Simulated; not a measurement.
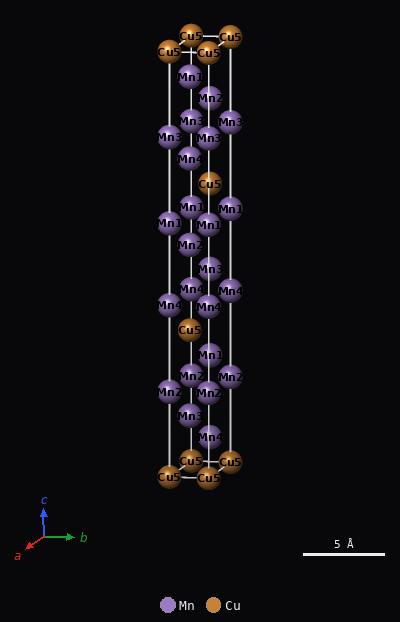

Figure 1. The input geometry (spheres-only view of the cell 3 times as large as that of the calculation, set on its symmetry axes, seen at an oblique angle; atoms are numbered from 1 in the order of the input). An atom can appear more than once, as a periodic image.

## Single-point calculation of Mn4Cu

- system: Mn4Cu (R-3m, 5 atoms in the cell)
- method: DFT PBEsol, scalar-relativistic, plane waves, PAW, no spin polarisation

The structure derives from a Materials Project entry. Figures and captions count atoms from 1; the log counts them from 0 in places.

**Output**
```
basis.fft_grid_basis auto: the FFT boxes are laid along the combinations [[1, -1, 0], [0, 1, 0], [0, -1, 1]] of the cell's own vectors, 2.451, 10.267 and 2.451 Å long. The dense box has 18×72×18 points. Along the cell's own vectors, as sized, it would have 72×72×72, 16.00 times as many. Of the 12 symmetry operations that the crystal satisfies within crystal.symmetry.tolerance (time reversal apart; of a slab, those that keep its plane) the dense box along the cell's own vectors carries 12, and the one as laid loses 8 of those. basis.fft_grid_basis: typed keeps the cell's own vectors: state it where this run's energies or levels are differenced outside the engine with another run's, or held beside a run that keeps those vectors. Those combinations have planes normal to reciprocal vector 3, as the cell's own vectors have. Each planar average written beside output.write_density, output.write_potential has a row for each plane of the box: 18. The volumetric files lie along those combinations, not along the cell's own vectors: a cube or XSF file states them, and fields.json those of NumPy files.
Engine: dft, x86_64-unknown-linux-gnu
Pseudopotentials: kind: paw
Pseudopotential: Mn, paw, valence charge 15, recommended cutoff 420 eV (normal), Mn.paw
Pseudopotential: Cu, paw, valence charge 19, recommended cutoff 420 eV (normal), Cu.paw
Functional definition: PBEsol
  exchange = pbesol_x
  correlation = pbesol_c
Crystal: 5 atoms, lattice volume = 52.912 Å³
Basis set: ecut = 420 eV, 987 PW (Γ), FFT grids on a1−a2, a2, −a2+a3, exchange–correlation on 36×144×36 points (8 copies of the dense FFT grid, shifted against one another)
Bands: 48, of which v1, the nominal top of the filled ones, is band 40 counted from 1 (39 counted from 0)
Symmetry: 12 space group operations
Space group: R-3m (ITA 166), of the structure as read, at distance tolerance 3.8e-5 Å
k-points: 580 of 5832
Non-local potential: Mn, projectors of the file, l = 0: 3, l = 1: 2, l = 2: 3, l = 3: 1
Non-local potential: Cu, projectors of the file, l = 0: 3, l = 1: 2, l = 2: 3, l = 3: 1
PAW form: soft (Blöchl's): semilocal exchange-correlation on the pseudo side does not see the compensation charge
PAW frozen core: Mn, regenerated for the run's functional, and the local potential with it (the file was generated under x = pbe(κ = 0.804, μ = 0.2195149727645171), c = pbe(β = 0.06672455060314922))
PAW frozen core: Cu, regenerated for the run's functional, and the local potential with it (the file was generated under x = pbe(κ = 0.804, μ = 0.2195149727645171), c = pbe(β = 0.06672455060314922))
PAW one-centre angular grid: Mn, 590 points (default); XC on 64 Gauss nodes
PAW one-centre angular grid: Cu, 590 points (default); XC on 64 Gauss nodes
Initial density: superposition of atomic densities (neutral atoms: chi_scale 0, normalization atom), corrected by the library's trained network
Initial wavefunctions: pseudopotential atomic-orbital guess
Functional: x = pbesol(κ = 0.804, μ = 0.12345679012345678), c = pbesol(β = 0.046)
SCF iter   1: F=—  HF=-22063.502470 eV  |F-HF|=—  |Δ(HF+E_count)|=         —  Δρ=4.82e-2  dr2=3.62e0  ethr=1.77e-3  ⟨swp⟩=4.2  Hψ=82180  notcnv=0
preconditioner: auto → none  [metal: Δε(μ)=0.002 eV  Ē_g=4.202 eV  σ=0.150 eV  W_gap=0.01  n_scr=8 (ndim 8)  ℏωp=31.9 eV  f_vac=0.000  D(μ)=5.42/eV (n_scr^D=72)  sad-step TF]
SCF iter   2: F=—  HF=-22063.479882 eV  |F-HF|=—  |Δ(HF+E_count)|=   2.26e-2  Δρ=4.93e-2  dr2=4.18e0  ethr=1.77e-3  ⟨swp⟩=2.0  Hψ=36016  notcnv=0  defer=808
SCF iter   3: F=—  HF=-22063.422764 eV  |F-HF|=—  |Δ(HF+E_count)|=   5.71e-2  Δρ=2.33e-2  dr2=6.64e-1  ethr=1.77e-3  ⟨swp⟩=1.9  Hψ=28682  notcnv=0  defer=808
SCF iter   4: F=—  HF=-22063.409918 eV  |F-HF|=—  |Δ(HF+E_count)|=   1.28e-2  Δρ=4.15e-3  dr2=2.25e-2  ethr=8.40e-4  ⟨swp⟩=2.0  Hψ=33055  notcnv=0  defer=778
SCF iter   5: F=—  HF=-22063.409582 eV  |F-HF|=—  |Δ(HF+E_count)|=   3.36e-4  Δρ=2.63e-3  dr2=3.21e-3  ethr=2.85e-5  ⟨swp⟩=2.0  Hψ=42212  notcnv=0  defer=776
SCF iter   6: F=—  HF=-22063.409257 eV  |F-HF|=—  |Δ(HF+E_count)|=   3.25e-4  Δρ=4.87e-4  dr2=8.76e-5  ethr=4.06e-6  ⟨swp⟩=2.0  Hψ=44121  notcnv=0  defer=755
SCF iter   7: F=—  HF=-22063.409276 eV  |F-HF|=—  |Δ(HF+E_count)|=   1.93e-5  Δρ=1.47e-4  dr2=6.74e-6  ethr=1.11e-7  ⟨swp⟩=1.5  Hψ=32404  notcnv=0  defer=755
SCF iter   8: F=—  HF=-22063.409275 eV  |F-HF|=—  |Δ(HF+E_count)|=   1.24e-6  Δρ=4.84e-5  dr2=1.36e-6  ethr=8.53e-9  ⟨swp⟩=2.0  Hψ=39854  notcnv=0  defer=755
SCF iter   9: F=-22063.409275 eV  HF=-22063.409275 eV  |F-HF|=7.96e-8  |Δ(HF+E_count)|=   3.89e-7  Δρ=8.80e-6  dr2=8.59e-8  ethr=1.27e-10  ⟨swp⟩=11.3  Hψ=206252  notcnv=0
the search or the solves at the SCF's close seem to have found levels that the self-consistency loop had missed (the run counts 1). By its estimate they hold under 1e-12 electrons; where the run keeps them, the occupations were computed again with them
SCF 1 converged in 9 iterations: F = -22063.409275 eV  dr2 = 8.59e-8
  greatest PAW one-centre occupation: 1.000 electrons in one spin orbital (limit 2), on the Cu atom at site 4 (counted from 0), in its partial waves of l = 0
```

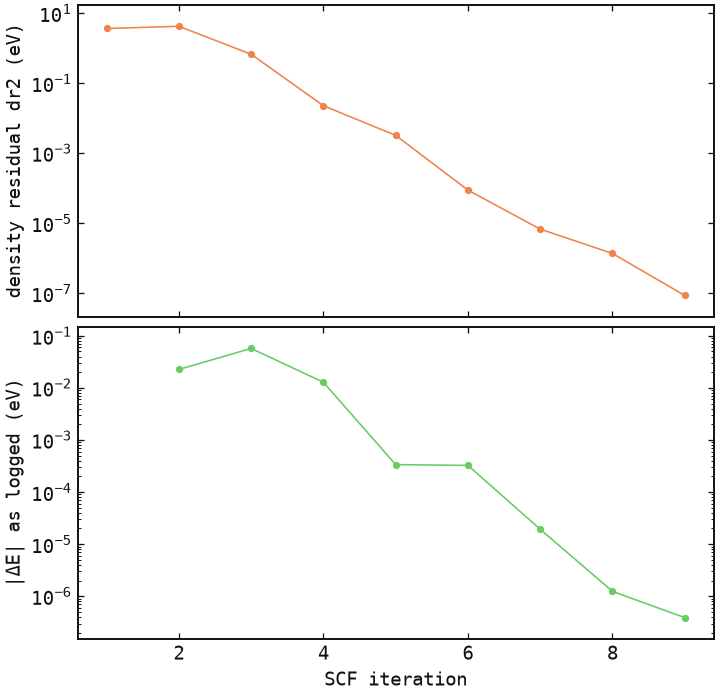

Figure 2. Convergence of the self-consistent field: density residual dr2 and size of the energy change against the SCF iteration. The residual falls almost steadily, with no more than small rises.

```
SCF converged after 9 iterations
Free energy (F): -22063.409275 eV
Harris-Foulkes:  -22063.409275 eV  (|F-HF|=7.96e-8)
Internal energy: -22063.346495 eV  (E = F + TS)
E sigma→0 (E₀):  -22063.377885 eV
Entropy (-TS):   -0.062780 eV (-12.556 meV/atom)
Fermi energy:    20.188203 eV
--- Per-component energies (eV) ---
  E_band       = -928.846420
  E_kinetic    = 1540.102464
  E_local      = -10246.855589  (includes V_loc(G=0)·N_el)
  E_nonlocal   = 1338.898239
  E_hartree    = 4379.972636
  E_xc         = -552.333510
  E_vxc        = -711.531908  (∫ρ·V_xc dr)
  E_paw        = -6688.710595  (= ΣΔE_a)
  E_vpaw       = -1609.410082  (= ΣTr[D̂ρ^β])
  E_aug_tail   = 0.000185  (compensation charges beyond the density's cutoff)
  E_ewald      = -11835.305129
  E_core_change = 0.884803  (= ΣΔE_core)
  E_smearing   = -0.062780  (= −TS)
  E_closure    = 0.000000  (closes the sum)
  Σ components = -22063.409275   (vs F -22063.409275, Δ=0.00e0)
--- Forces (eV/Å), atoms counted from 1 ---
  atom   1  Mn     0.00000000    -0.00000000     0.00626077
  atom   2  Mn     0.00000000     0.00000000    -0.01380317
  atom   3  Mn     0.00000000    -0.00000000     0.01380317
  atom   4  Mn     0.00000000     0.00000000    -0.00626077
  atom   5  Cu     0.00000000     0.00000000     0.00000000
  max |Σ_I F_I| component: 8.67e-19 eV/Å
--- Stress (GPa, compression-positive) ---
        0.104325       0.000000       0.000000
        0.000000       0.104325       0.000000
       -0.000000       0.000000       0.037513
  P = ⅓ Tr σ = 0.0821 GPa (0.821 kbar)
--- Band table (eV; the first three rows and the last of 580) ---
  k-point 0: bands = ["-92.3966", "-58.7985", "-58.7510", "-58.6308", "-58.6115", "-49.9378", "-49.8240", "-49.8240", "-27.9709", "-27.7889", "-27.3727", "-27.2791", "-27.2791", "-27.2454", "-27.2454", "-27.2032", "-27.1468", "-27.1468", "-27.1401", "-27.1401", "11.2361", "12.7683", "13.2138", "15.0332", "15.3440", "16.9802", "17.0028", "17.0028", "17.8441", "17.8441", "18.3021", "18.7556", "18.9722", "18.9722", "19.1342", "19.1342", "19.2801", "19.2801", "19.3437", "19.3688", "19.3688", "19.8366", "20.7828", "20.7828", "20.8078", "20.8078", "21.4955", "21.4955"]
  k-point 1: bands = ["-92.3961", "-58.7938", "-58.7469", "-58.6278", "-58.6090", "-49.9373", "-49.8281", "-49.8250", "-27.9636", "-27.7858", "-27.3849", "-27.2992", "-27.2851", "-27.2538", "-27.2505", "-27.2118", "-27.1608", "-27.1560", "-27.1507", "-27.1436", "11.3505", "12.8698", "13.3264", "15.1154", "15.4378", "16.9687", "16.9918", "17.0443", "17.6457", "17.8366", "18.4185", "18.6590", "18.9226", "19.0419", "19.1285", "19.1886", "19.2082", "19.2431", "19.3331", "19.3847", "19.4347", "19.6650", "20.6730", "20.6834", "20.8689", "20.8691", "21.4933", "21.7082"]
  k-point 2: bands = ["-92.3947", "-58.7803", "-58.7347", "-58.6194", "-58.6018", "-49.9359", "-49.8397", "-49.8279", "-27.9424", "-27.7779", "-27.4278", "-27.3529", "-27.3021", "-27.2776", "-27.2653", "-27.2426", "-27.2176", "-27.1742", "-27.1620", "-27.1537", "11.6875", "13.1670", "13.6478", "15.3442", "15.6998", "16.8762", "17.0201", "17.1651", "17.3251", "17.8133", "18.3505", "18.4533", "18.7891", "18.8754", "19.0629", "19.2383", "19.2945", "19.3315", "19.3361", "19.4793", "19.4922", "19.6251", "20.5063", "20.5744", "20.8935", "20.9385", "21.4953", "21.9757"]
  k-point 579: bands = ["-92.3966", "-58.7985", "-58.7510", "-58.6309", "-58.6115", "-49.9378", "-49.8240", "-49.8240", "-27.9705", "-27.7898", "-27.3717", "-27.2791", "-27.2791", "-27.2454", "-27.2454", "-27.2038", "-27.1467", "-27.1467", "-27.1401", "-27.1401", "11.3910", "12.1193", "14.1913", "14.6100", "15.3382", "16.9523", "17.0028", "17.0028", "17.8456", "17.8456", "17.9458", "18.8785", "18.9842", "18.9842", "19.0962", "19.1203", "19.1203", "19.2168", "19.2168", "19.4355", "19.4355", "20.4448", "20.7991", "20.7991", "20.8086", "20.8086", "21.4490", "21.4490"]
```

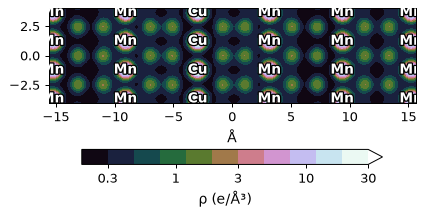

Figure 3. Valence electron density on the (11̄0) plane of the conventional cell. Cu–Cu (2.45 Å): ρ at the midpoint is about 0.33 e/Å³. Mn–Mn (2.45 Å): the density is about 0.4 e/Å³ at the midpoint. Away from the nuclei the density in this plane falls to 0.19 e/Å³ at its lowest. In a PAW calculation such maps are meaningful between the atoms, not at the nuclei.

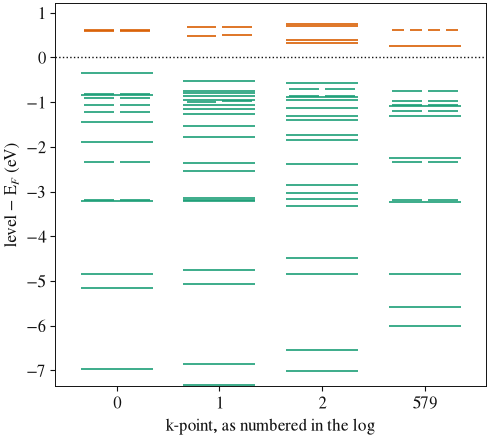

Figure 4. Kohn–Sham levels near the Fermi level (dotted) at the few k-points that the log prints; levels within 0.02 eV of each other stand side by side. The system is metallic on the full mesh.

This output came from the following input.

**The input**
```yaml
crystal:
  lattice:
    - [1.2255991623, 0.7076000062, 10.168759486]
    - [-1.2255991623, 0.7076000062, 10.168759486]
    - [0.0, -1.4152000125, 10.168759486]
  atoms:
    - { symbol: Mn, position: [0.5962085747, 0.5962085747, 0.5962085747] }
    - { symbol: Mn, position: [0.2007061255, 0.2007061255, 0.2007061255] }
    - { symbol: Mn, position: [0.7992938745, 0.7992938745, 0.7992938745] }
    - { symbol: Mn, position: [0.4037914253, 0.4037914253, 0.4037914253] }
    - { symbol: Cu, position: [0.0, 0.0, 0.0] }
basis:
  ecutwfc: 420
kpoints:
  mp_grid: { grid: [18, 18, 18] }
hamiltonian:
  xc: pbesol
scf:
  occupations: { method: gaussian, width: 0.15 }
output:
  forces: true
  stress: true
  eigenvalues: true
  write_density: true
  write_potential: true
  elf: true
  volumetric_format: npy
```

Launch command:
```bash
dft run input.yaml --threads 2 --pin off --max-ram 5120MiB --backend cpu --events-out ev --progress --plain --runs-dir out
```

**Key numbers**

```tsv
quantity	value
outcome	converged
space group (tolerance 0.01 Å)	R-3m (166)
electrons treated	79
free energy	−22063.4093 eV
Fermi energy	20.188 eV
gap on the k-point mesh	none (metallic)
pressure	0.08 GPa
largest force (length of the vector)	0.014 eV/Å
hardware	2 threads of AMD EPYC (Zen 5), 32 GiB of memory available, shared host
wall time	17 s (CPU time 34 s)
peak memory	1.2 GiB
```

The run has no spin polarisation, so a magnetic state may lie lower.
